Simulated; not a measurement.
# KPrBr4: what a guessed cell relaxes into, part 2 of 3

Where does this trial cell of KPrBr4 go when cell and atoms are let free?

DFT PBE, scalar-relativistic, plane waves, PAW; 4f electrons in the core of a trivalent norm-conserving potential. The steps go on from the part before.

### Step 3. Relaxation on the finer mesh

File input.yaml:

```yaml
crystal:
  lattice:
    - [0.0, 4.71820949, 4.71820949]
    - [4.71820949, 0.0, 4.71820949]
    - [4.71820949, 4.71820949, 0.0]
  atoms:
    - { symbol: K, position: [0.25, 0.25, 0.25] }
    - { symbol: Pr, position: [0.0, 0.0, 0.0] }
    - { symbol: Br, position: [0.12964863, 0.62345046, 0.62345046] }
    - { symbol: Br, position: [0.62345046, 0.12964863, 0.62345046] }
    - { symbol: Br, position: [0.62345046, 0.62345046, 0.62345046] }
    - { symbol: Br, position: [0.62345046, 0.62345046, 0.12964863] }
basis:
  ecutwfc: 660
kpoints:
  mp_grid: { grid: [8, 8, 8] }
hamiltonian:
  xc: pbe
  pseudopotentials:
    kind: paw
    paw: { Pr: "pseudopotentials/pbe/nc/lanthanide_3plus/Pr.nc.paw" }
scf:
  occupations: { method: gaussian, width: 0.1 }
output:
  forces: true
  stress: true
  eigenvalues: true
relax:
  adjacent_minimum: "off"
  f_tol: 0.01
  max_steps: 80
  cell: { stress_tol: 0.05 }
```

Command:

```bash
> dft run input.yaml --threads 1 --pin off --max-ram 2560MiB --backend cpu --events-out ev --progress --plain --runs-dir out
```

What it wrote:

```text
Warning: RAYON_NUM_THREADS=1 ignored (pool sized by the plan → 1); use --threads N
Pr: read from a norm-conserving record beside PAW files; such a site has no one-centre terms, and under a hybrid no exact exchange with its core (scaled_semilocal), whatever hamiltonian.pseudopotentials.frozen_core_exchange says
Engine: dft, aarch64-unknown-linux-gnu
Pseudopotentials: kind: paw
Pseudopotential: K, paw, valence charge 9, recommended cutoff 420 eV (normal), K.paw
Pseudopotential: Pr, nc, valence charge 11, recommended cutoff 653.07327 eV (normal), <dir>
Pseudopotential: Br, paw, valence charge 7, recommended cutoff 420 eV (normal), Br.paw
Functional definition: PBE
  parameter kappa = 0.804
  parameter beta = 0.06672455060314922
  exchange = pbe_x(kappa = kappa, mu = beta*pi^2/3)
  correlation = pbe_c(beta = beta)
Crystal: 6 atoms, lattice volume = 210.069 Å³
Basis set: ecut = 660 eV, 7991 PW (Γ), exchange–correlation on 120×120×120 points (8 copies of the dense FFT grid, shifted against one another)
Bands: 30, of which v1, the nominal top of the filled ones, is band 24 counted from 1 (23 counted from 0)
Symmetry: 24 space group operations
Space group: F-43m (ITA 216), of the structure as read, at distance tolerance 5.9e-5 Å
k-points: 29 of 512 (time reversal used)
Non-local potential: K, projectors of the file, l = 0: 3, l = 1: 2, l = 2: 2
Non-local potential: Pr, projectors of the file, l = 0: 2, l = 1: 2, l = 2: 2, l = 3: 1
Non-local potential: Br, projectors of the file, l = 0: 2, l = 1: 2, l = 2: 2
PAW form: soft (Blöchl's): semilocal exchange-correlation on the pseudo side does not see the compensation charge
PAW one-centre angular grid: K, 110 points (default); XC on 64 Gauss nodes
PAW one-centre angular grid: Br, 110 points (default); XC on 64 Gauss nodes
Initial density: superposition of atomic densities (chi_scale 0.1, normalization cell, long waves kept (reshape's long-wave potential 0.01 eV rms))
Initial wavefunctions: pseudopotential atomic-orbital guess
Functional: x = pbe(κ = 0.804, μ = 0.2195149727645171), c = pbe(β = 0.06672455060314922)
SCF iter   1: F=—  HF=-13680.541668 eV  |F-HF|=—  |Δ(HF+E_count)|=         —  Δρ=8.89e-2  dr2=6.96e1  ethr=3.10e-3  ⟨swp⟩=7.9  Hψ=4375  notcnv=0
preconditioner: auto → Kerker (q_TF=auto, 2.133 Å⁻¹)  [metal: Δε(μ)=0.011 eV  Ē_g=5.180 eV  σ=0.100 eV  W_gap=0.06  n_scr=26 (ndim 8)  ℏωp=14.5 eV  f_vac=0.000  D(μ)=15.44/eV (n_scr^D=168)]
SCF iter   2: F=—  HF=-13677.117858 eV  |F-HF|=—  |Δ(HF+E_count)|=    3.42e0  Δρ=2.52e-2  dr2=4.03e0  ethr=3.10e-3  ⟨swp⟩=4.3  Hψ=2228  notcnv=0  defer=2
preconditioner: auto → Resta (q_TF=auto, 2.133 Å⁻¹)  ε∞=11.6  [insulator: Δε(μ)=0.304 eV  Ē_g=3.855 eV  σ=0.100 eV  W_gap=0.93  n_scr=26 (ndim 8)  ℏωp=12.6 eV  f_vac=0.000  D(μ)=0.14/eV (n_scr^D=0)  ε∞_Penn≈11.6]
SCF iter   3: F=—  HF=-13676.490559 eV  |F-HF|=—  |Δ(HF+E_count)|=   6.27e-1  Δρ=1.79e-2  dr2=2.32e0  ethr=3.10e-3  ⟨swp⟩=3.0  Hψ=1255  notcnv=0  defer=23
SCF iter   4: F=—  HF=-13676.119912 eV  |F-HF|=—  |Δ(HF+E_count)|=   3.71e-1  Δρ=2.43e-2  dr2=5.04e0  ethr=3.10e-3  ⟨swp⟩=4.0  Hψ=2068  notcnv=0  defer=23
SCF iter   5: F=—  HF=-13675.933217 eV  |F-HF|=—  |Δ(HF+E_count)|=   1.87e-1  Δρ=6.10e-3  dr2=3.27e-1  ethr=3.10e-3  ⟨swp⟩=2.9  Hψ=1198  notcnv=0  defer=15
SCF iter   6: F=—  HF=-13675.920759 eV  |F-HF|=—  |Δ(HF+E_count)|=   1.25e-2  Δρ=5.09e-3  dr2=2.31e-1  ethr=6.81e-4  ⟨swp⟩=1.7  Hψ=902  notcnv=0  defer=13
SCF iter   7: F=—  HF=-13675.904128 eV  |F-HF|=—  |Δ(HF+E_count)|=   1.66e-2  Δρ=2.99e-3  dr2=8.07e-2  ethr=4.80e-4  ⟨swp⟩=1.2  Hψ=897  notcnv=0  defer=8
SCF iter   8: F=—  HF=-13675.898817 eV  |F-HF|=—  |Δ(HF+E_count)|=   5.31e-3  Δρ=1.49e-3  dr2=2.10e-2  ethr=1.68e-4  ⟨swp⟩=1.0  Hψ=865  notcnv=0  defer=8
SCF iter   9: F=—  HF=-13675.897189 eV  |F-HF|=—  |Δ(HF+E_count)|=   1.63e-3  Δρ=4.97e-4  dr2=1.81e-3  ethr=4.38e-5  ⟨swp⟩=1.0  Hψ=863  notcnv=0  defer=8
SCF iter  10: F=—  HF=-13675.897000 eV  |F-HF|=—  |Δ(HF+E_count)|=   1.88e-4  Δρ=5.73e-5  dr2=1.28e-5  ethr=3.76e-6  ⟨swp⟩=2.0  Hψ=1083  notcnv=0  defer=8
SCF iter  11: F=—  HF=-13675.897160 eV  |F-HF|=—  |Δ(HF+E_count)|=   1.60e-4  Δρ=2.76e-5  dr2=1.25e-6  ethr=2.67e-8  ⟨swp⟩=2.4  Hψ=1348  notcnv=0  defer=8
SCF iter  12: F=—  HF=-13675.897160 eV  |F-HF|=—  |Δ(HF+E_count)|=   1.20e-7  Δρ=1.72e-5  dr2=3.70e-7  ethr=2.61e-9  ⟨swp⟩=2.2  Hψ=1335  notcnv=0  defer=8
SCF iter  13: F=-13675.897160 eV  HF=-13675.897160 eV  |F-HF|=6.17e-8  |Δ(HF+E_count)|=   1.08e-7  Δρ=6.11e-6  dr2=7.89e-8  ethr=2.08e-10  ⟨swp⟩=6.1  Hψ=4287  notcnv=0
SCF 1 converged in 13 iterations: F = -13675.897160 eV  dr2 = 7.89e-8
relax step   1: F+E_penalty+E_count = -13675.89716005 eV  Δ(F+E_penalty+E_count) = +0.000e0 eV  max|allowed force component| = 1.210e-1 eV/Å  Δτ_max = 0.0000 Å  P = -1.641 GPa  Ω = 210.069 Å³  (13 SCF iters, dr2 threshold 1.00e-7 eV, accepted)
Crystal: 6 atoms, lattice volume = 200.672 Å³
Basis set: ecut = 660 eV, 7727 PW (Γ), exchange–correlation on 120×120×120 points (8 copies of the dense FFT grid, shifted against one another)
Initial density: handed on by an earlier stage of this run
Initial wavefunctions: those handed on with the density
iter 1 solved again at ethr=1.08e-3 eV; its pass at ethr=3.10e-3 eV (dr2=5.19e-1 eV) is discarded
SCF iter   1: F=—  HF=-13676.010657 eV  |F-HF|=—  |Δ(HF+E_count)|=         —  Δρ=7.50e-3  dr2=5.19e-1  ethr=1.08e-3  ⟨swp⟩=1.0  Hψ=4575  notcnv=0
preconditioner: auto → Kerker (q_TF=auto, 2.150 Å⁻¹)  [metal: Δε(μ)=0.023 eV  Ē_g=7.518 eV  σ=0.100 eV  W_gap=0.13  n_scr=26 (ndim 8)  ℏωp=16.2 eV  f_vac=0.000  D(μ)=10.86/eV (n_scr^D=112)]
SCF iter   2: F=—  HF=-13675.983930 eV  |F-HF|=—  |Δ(HF+E_count)|=   2.67e-2  Δρ=2.80e-3  dr2=4.27e-2  ethr=1.08e-3  ⟨swp⟩=1.1  Hψ=872  notcnv=0
SCF iter   3: F=—  HF=-13675.980064 eV  |F-HF|=—  |Δ(HF+E_count)|=   3.87e-3  Δρ=1.03e-3  dr2=4.28e-3  ethr=8.90e-5  ⟨swp⟩=1.0  Hψ=902  notcnv=0
SCF iter   4: F=—  HF=-13675.979246 eV  |F-HF|=—  |Δ(HF+E_count)|=   8.18e-4  Δρ=1.03e-3  dr2=7.84e-3  ethr=8.91e-6  ⟨swp⟩=2.0  Hψ=1222  notcnv=0
SCF iter   5: F=—  HF=-13675.978694 eV  |F-HF|=—  |Δ(HF+E_count)|=   5.52e-4  Δρ=2.71e-4  dr2=6.29e-4  ethr=8.91e-6  ⟨swp⟩=1.0  Hψ=866  notcnv=0
SCF iter   6: F=—  HF=-13675.978633 eV  |F-HF|=—  |Δ(HF+E_count)|=   6.12e-5  Δρ=1.93e-4  dr2=2.63e-4  ethr=1.31e-6  ⟨swp⟩=1.1  Hψ=958  notcnv=0
SCF iter   7: F=—  HF=-13675.978774 eV  |F-HF|=—  |Δ(HF+E_count)|=   1.41e-4  Δρ=9.19e-5  dr2=5.00e-5  ethr=5.48e-7  ⟨swp⟩=1.0  Hψ=866  notcnv=0
SCF iter   8: F=—  HF=-13675.978769 eV  |F-HF|=—  |Δ(HF+E_count)|=   5.08e-6  Δρ=2.52e-5  dr2=5.16e-6  ethr=1.04e-7  ⟨swp⟩=1.3  Hψ=889  notcnv=0
SCF iter   9: F=-13675.978769 eV  HF=-13675.978769 eV  |F-HF|=4.12e-8  |Δ(HF+E_count)|=   5.33e-7  Δρ=4.68e-6  dr2=6.24e-8  ethr=1.25e-9  ⟨swp⟩=4.4  Hψ=3555  notcnv=0
SCF 2 converged in 9 iterations: F = -13675.978769 eV  dr2 = 6.24e-8
relax step   2: F+E_penalty+E_count = -13675.97876882 eV  Δ(F+E_penalty+E_count) = -8.161e-2 eV  max|allowed force component| = 2.617e-2 eV/Å  Δτ_max = 0.0286 Å  P = -0.751 GPa  Ω = 200.672 Å³  energy of the carried Pulay correction = +4.915e-5 eV  (9 SCF iters, dr2 threshold 6.00e-7 eV, accepted)
Crystal: 6 atoms, lattice volume = 192.868 Å³
Basis set: ecut = 660 eV, 7391 PW (Γ), exchange–correlation on 120×120×120 points (8 copies of the dense FFT grid, shifted against one another)
iter 1 solved again at ethr=9.31e-4 eV; its pass at ethr=3.10e-3 eV (dr2=4.47e-1 eV) is discarded
SCF iter   1: F=—  HF=-13676.020925 eV  |F-HF|=—  |Δ(HF+E_count)|=         —  Δρ=7.10e-3  dr2=4.46e-1  ethr=9.31e-4  ⟨swp⟩=1.0  Hψ=4589  notcnv=0
preconditioner: auto → Kerker (q_TF=auto, 2.164 Å⁻¹)  [metal: Δε(μ)=0.024 eV  Ē_g=7.675 eV  σ=0.100 eV  W_gap=0.13  n_scr=26 (ndim 8)  ℏωp=16.5 eV  f_vac=0.000  D(μ)=9.99/eV (n_scr^D=88)]
SCF iter   2: F=—  HF=-13675.995878 eV  |F-HF|=—  |Δ(HF+E_count)|=   2.50e-2  Δρ=2.26e-3  dr2=2.29e-2  ethr=9.28e-4  ⟨swp⟩=1.1  Hψ=872  notcnv=0
SCF iter   3: F=—  HF=-13675.993778 eV  |F-HF|=—  |Δ(HF+E_count)|=   2.10e-3  Δρ=7.86e-4  dr2=1.59e-3  ethr=4.78e-5  ⟨swp⟩=1.0  Hψ=895  notcnv=0
SCF iter   4: F=—  HF=-13675.993470 eV  |F-HF|=—  |Δ(HF+E_count)|=   3.09e-4  Δρ=6.73e-4  dr2=3.24e-3  ethr=3.30e-6  ⟨swp⟩=2.9  Hψ=1593  notcnv=0
SCF iter   5: F=—  HF=-13675.993194 eV  |F-HF|=—  |Δ(HF+E_count)|=   2.76e-4  Δρ=9.55e-5  dr2=5.20e-5  ethr=3.30e-6  ⟨swp⟩=1.0  Hψ=867  notcnv=0
SCF iter   6: F=—  HF=-13675.993350 eV  |F-HF|=—  |Δ(HF+E_count)|=   1.56e-4  Δρ=1.25e-4  dr2=1.10e-4  ethr=1.08e-7  ⟨swp⟩=2.6  Hψ=1549  notcnv=0
SCF iter   7: F=—  HF=-13675.993341 eV  |F-HF|=—  |Δ(HF+E_count)|=   9.28e-6  Δρ=1.61e-5  dr2=2.20e-6  ethr=1.08e-7  ⟨swp⟩=1.1  Hψ=871  notcnv=0
SCF iter   8: F=—  HF=-13675.993341 eV  |F-HF|=—  |Δ(HF+E_count)|=   1.07e-7  Δρ=1.39e-5  dr2=1.26e-6  ethr=1.25e-9  ⟨swp⟩=7.2  Hψ=4190  notcnv=0
SCF iter   9: F=-13675.993341 eV  HF=-13675.993341 eV  |F-HF|=1.49e-7  |Δ(HF+E_count)|=   6.84e-8  Δρ=5.13e-6  dr2=1.74e-7  ethr=1.25e-9  ⟨swp⟩=3.0  Hψ=2990  notcnv=0
SCF 3 converged in 9 iterations: F = -13675.993341 eV  dr2 = 1.74e-7
relax step   3: F+E_penalty+E_count = -13675.99334087 eV  Δ(F+E_penalty+E_count) = -1.457e-2 eV  max|allowed force component| = 1.848e-2 eV/Å  Δτ_max = 0.0080 Å  P = +0.201 GPa  Ω = 192.868 Å³  energy of the carried Pulay correction = +9.172e-5 eV  (9 SCF iters, dr2 threshold 6.00e-7 eV, accepted)
Crystal: 6 atoms, lattice volume = 194.363 Å³
Basis set: ecut = 660 eV, 7583 PW (Γ), exchange–correlation on 120×120×120 points (8 copies of the dense FFT grid, shifted against one another)
iter 1 solved again at ethr=2.44e-5 eV; its pass at ethr=3.10e-3 eV (dr2=1.17e-2 eV) is discarded
SCF iter   1: F=—  HF=-13675.995314 eV  |F-HF|=—  |Δ(HF+E_count)|=         —  Δρ=1.15e-3  dr2=1.21e-2  ethr=2.44e-5  ⟨swp⟩=2.0  Hψ=3964  notcnv=0
preconditioner: auto → Kerker (q_TF=auto, 2.161 Å⁻¹)  [metal: Δε(μ)=0.013 eV  Ē_g=7.741 eV  σ=0.100 eV  W_gap=0.07  n_scr=26 (ndim 8)  ℏωp=16.4 eV  f_vac=0.000  D(μ)=4.98/eV (n_scr^D=26)]
SCF iter   2: F=—  HF=-13675.994558 eV  |F-HF|=—  |Δ(HF+E_count)|=   7.56e-4  Δρ=7.35e-4  dr2=2.97e-3  ethr=2.44e-5  ⟨swp⟩=1.1  Hψ=872  notcnv=0
SCF iter   3: F=—  HF=-13675.994330 eV  |F-HF|=—  |Δ(HF+E_count)|=   2.29e-4  Δρ=1.45e-4  dr2=1.21e-4  ethr=6.18e-6  ⟨swp⟩=1.0  Hψ=870  notcnv=0
SCF iter   4: F=—  HF=-13675.994302 eV  |F-HF|=—  |Δ(HF+E_count)|=   2.82e-5  Δρ=7.01e-5  dr2=2.34e-5  ethr=2.51e-7  ⟨swp⟩=2.3  Hψ=1335  notcnv=0
SCF iter   5: F=—  HF=-13675.994461 eV  |F-HF|=—  |Δ(HF+E_count)|=   1.60e-4  Δρ=1.44e-5  dr2=9.96e-7  ethr=4.87e-8  ⟨swp⟩=1.8  Hψ=1057  notcnv=0
SCF iter   6: F=—  HF=-13675.994461 eV  |F-HF|=—  |Δ(HF+E_count)|=   2.13e-8  Δρ=7.75e-6  dr2=3.01e-7  ethr=2.11e-10  ⟨swp⟩=6.0  Hψ=4113  notcnv=0
SCF iter   7: F=-13675.994461 eV  HF=-13675.994461 eV  |F-HF|=8.50e-9  |Δ(HF+E_count)|=   3.50e-8  Δρ=2.15e-6  dr2=1.59e-8  ethr=2.11e-10  ⟨swp⟩=4.0  Hψ=3091  notcnv=0
SCF 4 converged in 7 iterations: F = -13675.994461 eV  dr2 = 1.59e-8
relax step   4: F+E_penalty+E_count = -13675.99446142 eV  Δ(F+E_penalty+E_count) = -1.121e-3 eV  max|allowed force component| = 1.523e-3 eV/Å  Δτ_max = 0.0033 Å  P = +0.002 GPa  Ω = 194.363 Å³  energy of the carried Pulay correction = +8.344e-5 eV  (7 SCF iters, dr2 threshold 1.01e-7 eV, accepted)
Initial wavefunctions: pseudopotential atomic-orbital guess (no wavefunctions were taken with the density)
iter 1 solved again at ethr=3.35e-7 eV; its pass at ethr=3.10e-3 eV (dr2=1.61e-4 eV) is discarded
SCF iter   1: F=—  HF=-13675.994398 eV  |F-HF|=—  |Δ(HF+E_count)|=         —  Δρ=1.33e-5  dr2=3.37e-8  ethr=3.35e-7  ⟨swp⟩=3.8  Hψ=6844  notcnv=0
eigensolver tolerance schedule: the retry pair's looser diagonalisation over-reported the residual by 4770.34 of it (diagonalisation noise at 1.06 of the residual, at the tolerance the schedule requests for it); recorded, not acted on — ethr = c·dr2/N_el stays at c = 1.0e-1
preconditioner: auto → Kerker (q_TF=auto, 2.161 Å⁻¹)  [metal: Δε(μ)=0.007 eV  Ē_g=7.723 eV  σ=0.100 eV  W_gap=0.04  n_scr=26 (ndim 8)  ℏωp=16.4 eV  f_vac=0.000  D(μ)=5.77/eV (n_scr^D=50)]
SCF iter   2: F=—  HF=-13675.994348 eV  |F-HF|=—  |Δ(HF+E_count)|=   5.07e-5  Δρ=6.99e-6  dr2=1.58e-8  ethr=7.02e-11  ⟨swp⟩=3.6  Hψ=2353  notcnv=0
SCF iter   3: F=—  HF=-13675.994348 eV  |F-HF|=—  |Δ(HF+E_count)|=   6.36e-8  Δρ=2.27e-6  dr2=6.20e-9  ethr=3.29e-11  ⟨swp⟩=2.7  Hψ=1607  notcnv=0
SCF iter   4: F=—  HF=-13675.994348 eV  |F-HF|=—  |Δ(HF+E_count)|=   5.95e-9  Δρ=8.32e-7  dr2=3.72e-9  ethr=1.29e-11  ⟨swp⟩=2.6  Hψ=1717  notcnv=0
SCF iter   5: F=—  HF=-13675.994348 eV  |F-HF|=—  |Δ(HF+E_count)|=  4.33e-10  Δρ=3.48e-7  dr2=8.57e-10  ethr=7.75e-12  ⟨swp⟩=1.1  Hψ=874  notcnv=0
SCF iter   6: F=—  HF=-13675.994348 eV  |F-HF|=—  |Δ(HF+E_count)|=  1.98e-10  Δρ=1.32e-7  dr2=1.47e-10  ethr=1.79e-12  ⟨swp⟩=2.5  Hψ=1468  notcnv=0
SCF iter   7: F=-13675.994348 eV  HF=-13675.994348 eV  |F-HF|=1.82e-12  |Δ(HF+E_count)|=  3.27e-11  Δρ=3.53e-8  dr2=6.47e-12  ethr=1.00e-12  ⟨swp⟩=4.2  Hψ=3075  notcnv=0
SCF 5 converged in 7 iterations: F = -13675.994348 eV  dr2 = 6.47e-12
relax step   5: F+E_penalty+E_count = -13675.99434758 eV  Δ(F+E_penalty+E_count) = +1.138e-4 eV  max|allowed force component| = 1.519e-3 eV/Å  Δτ_max = 0.0000 Å  P = +0.003 GPa  Ω = 194.363 Å³  stress off target by 2.93e-3 GPa  SCF on the basis re-selected at this cell (its energy is not comparable with the rows above)  (7 SCF iters)
basis re-selected at this cell: Δ(F+E_penalty+E_count) = +1.138e-4 eV, ΔP = +0.001 GPa vs the last step (what re-selecting the basis moved, of the pressure what is left beyond the Pulay correction that the steps carried, after the strain that the cell walked since its last selection, with what the two solves' SCF thresholds leave and, on support functions, any second-order correction that the steps lacked; it is no measure of the basis error at this ecutwfc). This SCF's stress stands 2.93e-3 GPa from its target on what of the cell is left free (relax.cell.stress_tol is 5.00e-2 GPa) and its largest allowed force component is 1.52e-3 eV/Å (relax.f_tol is 1.00e-2 eV/Å): within both
SCF converged after 7 iterations
Free energy (F): -13675.994348 eV
Harris-Foulkes:  -13675.994348 eV  (|F-HF|=1.82e-12)
Internal energy: -13675.965476 eV  (E = F + TS)
E sigma→0 (E₀):  -13675.979912 eV
Entropy (-TS):   -0.028872 eV (-4.812 meV/atom)
Fermi energy:    5.872295 eV
--- Per-component energies (eV) ---
  E_band       = -253.949631
  E_kinetic    = 1014.508924
  E_local      = -1804.911776  (includes V_loc(G=0)·N_el)
  E_nonlocal   = 356.224968
  E_hartree    = 502.153726
  E_xc         = -1422.295676
  E_vxc        = -748.189877  (∫ρ·V_xc dr)
  E_paw        = -9769.020341  (= ΣΔE_a)
  E_vpaw       = -75.889311  (= ΣTr[D̂ρ^β])
  E_aug_tail   = -0.000001  (compensation charges beyond the density's cutoff)
  E_ewald      = -2552.625300
  E_smearing   = -0.028872  (= −TS)
  E_closure    = 0.000000  (closes the sum)
  Σ components = -13675.994348   (vs F -13675.994348, Δ=0.00e0)
--- Forces (eV/Å), atoms counted from 1 ---
  atom   1  K     -0.00000000    -0.00000000    -0.00000000
  atom   2  Pr     0.00000000     0.00000000     0.00000000
  atom   3  Br    -0.00151950     0.00151950     0.00151950
  atom   4  Br     0.00151950    -0.00151950     0.00151950
  atom   5  Br    -0.00151950    -0.00151950    -0.00151950
  atom   6  Br     0.00151950     0.00151950    -0.00151950
  max |Σ_I F_I| component: 1.71e-17 eV/Å
--- Stress (GPa, compression-positive) ---
        0.002930      -0.000000      -0.000000
       -0.000000       0.002930       0.000000
       -0.000000       0.000000       0.002930
  P = ⅓ Tr σ = 0.0029 GPa (0.029 kbar)
--- Band table (eV; the first three rows and the last of 29) ---
  k-point 0: bands = ["-33.5896", "-25.7176", "-15.3085", "-15.3085", "-15.3085", "-9.4065", "-9.2025", "-9.2025", "-9.2025", "-8.1617", "-8.1617", "-8.1617", "0.8261", "1.6275", "1.6275", "1.6275", "2.0695", "2.0695", "4.8584", "4.8584", "4.8584", "5.5470", "5.9469", "5.9469", "5.9469", "6.3278", "6.3278", "6.3278", "7.0045", "7.0045"]
  k-point 1: bands = ["-33.5896", "-25.7176", "-15.3090", "-15.3086", "-15.3086", "-9.3928", "-9.2024", "-9.2024", "-9.1858", "-8.2047", "-8.1632", "-8.1632", "0.9236", "1.6221", "1.6783", "1.6783", "2.1166", "2.1166", "4.6779", "4.6779", "4.8613", "5.4440", "5.9161", "5.9161", "5.9512", "6.2972", "6.3409", "6.3409", "6.9870", "6.9870"]
  k-point 2: bands = ["-33.5895", "-25.7176", "-15.3101", "-15.3087", "-15.3087", "-9.3640", "-9.2024", "-9.2024", "-9.1303", "-8.3194", "-8.1667", "-8.1667", "1.1236", "1.7079", "1.7961", "1.7961", "2.2753", "2.2753", "4.2293", "4.2293", "4.8629", "4.8681", "5.8470", "5.8470", "6.0595", "6.3786", "6.3786", "6.4478", "6.9196", "6.9196"]
  k-point 28: bands = ["-33.5895", "-25.7176", "-15.3113", "-15.3098", "-15.3094", "-9.2581", "-9.2228", "-9.2133", "-8.8174", "-8.7750", "-8.1774", "-8.1701", "1.7908", "2.0055", "2.0709", "2.0864", "2.9458", "2.9532", "3.2001", "3.2694", "4.0620", "4.1970", "5.2728", "5.3211", "6.1244", "6.2277", "6.3192", "6.4167", "6.7898", "7.7905"]
--- Relaxed structure (4 steps of the walk, 4 accepted, 1 SCFs on fresh bases) ---
  F+E_penalty+E_count = -13675.99434758 eV   max|allowed force component| = 1.519e-3 eV/Å   (the final SCF, on the basis selected at the relaxed cell)
  cell:  # Å, volume = 194.3627 Å³
    - [2.0423373859107936e-33, 4.597562816426146, 4.597562816426146]
    - [4.597562816426146, 7.281878057967906e-34, 4.597562816426146]
    - [4.597562816426146, 4.597562816426146, 4.734191796054187e-34]
  atoms:
    - { symbol: K, position: [0.25, 0.25, 0.25] }
    - { symbol: Pr, position: [-1.1568653161379738e-17, -1.163759046745634e-17, -1.1530354658003847e-17] }
    - { symbol: Br, position: [0.12526802182476726, 0.6249106593917443, 0.6249106593917442] }
    - { symbol: Br, position: [0.6249106593917443, 0.12526802182476726, 0.6249106593917442] }
    - { symbol: Br, position: [0.6249106593917443, 0.6249106593917443, 0.6249106593917443] }
    - { symbol: Br, position: [0.6249106593917443, 0.6249106593917443, 0.12526802182476726] }
```

Wall time 2.6 min (1 thread of Arm Neoverse V2, shared host); peak memory 0.68 GiB.

Relaxation path:

| step | E - E(step 1) (eV/cell) | largest force component (eV/Å) | pressure (GPa) | volume (Å³) |
| --- | --- | --- | --- | --- |
| 1 | 0.0000 | 0.1210 | -1.64 | 210.07 |
| 2 | -0.0816 | 0.0262 | -0.75 | 200.67 |
| 3 | -0.0962 | 0.0185 | 0.20 | 192.87 |
| 4 | -0.0973 | 0.0015 | 0.00 | 194.36 |
| 5 | -0.0972 | 0.0015 | 0.00 | 194.36 |

Step 1 is the start. Step 5 repeats the geometry before it on a plane-wave basis chosen anew for that cell, so its energy need not be comparable with the rows above.

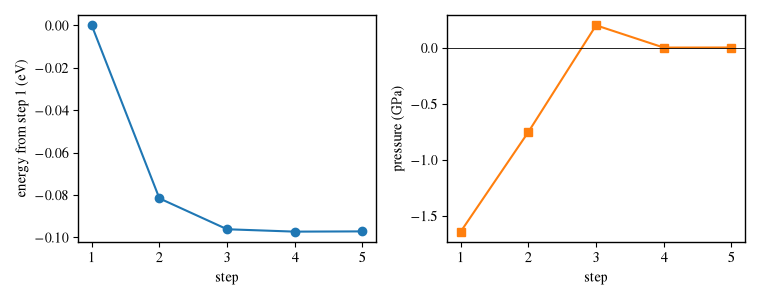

Energy and pressure along the relaxation.

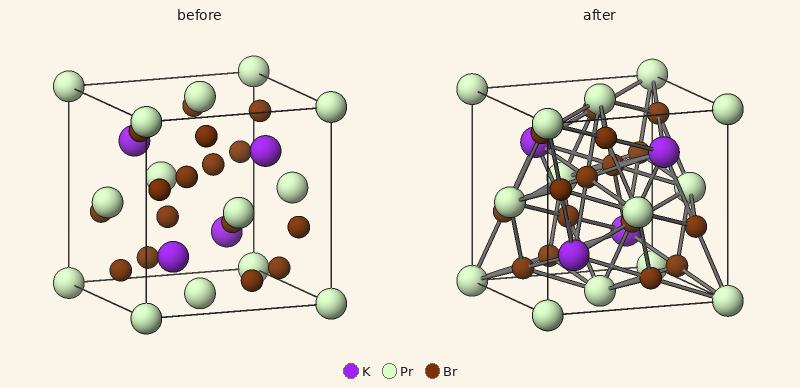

Before and after, at one scale.

Lengths and angles in the start's conventional setting:

|  | before | after | change |
| --- | --- | --- | --- |
| a (Å) | 9.436 | 9.195 | -2.6 % |
| b (Å) | 9.436 | 9.195 | -2.6 % |
| c (Å) | 9.436 | 9.195 | -2.6 % |
| volume (Å³/atom) | 35.01 | 32.39 | -7.5 % |
| shortest distance (Å) | 3.295 | 3.249 | -1.4 % |
| space group (0.01 Å) | F-43m | F-43m | same |

Forces and stress were held to the start's 24 operations: a distortion of lower symmetry was not tested.

(Continued in part 3 of 3.)
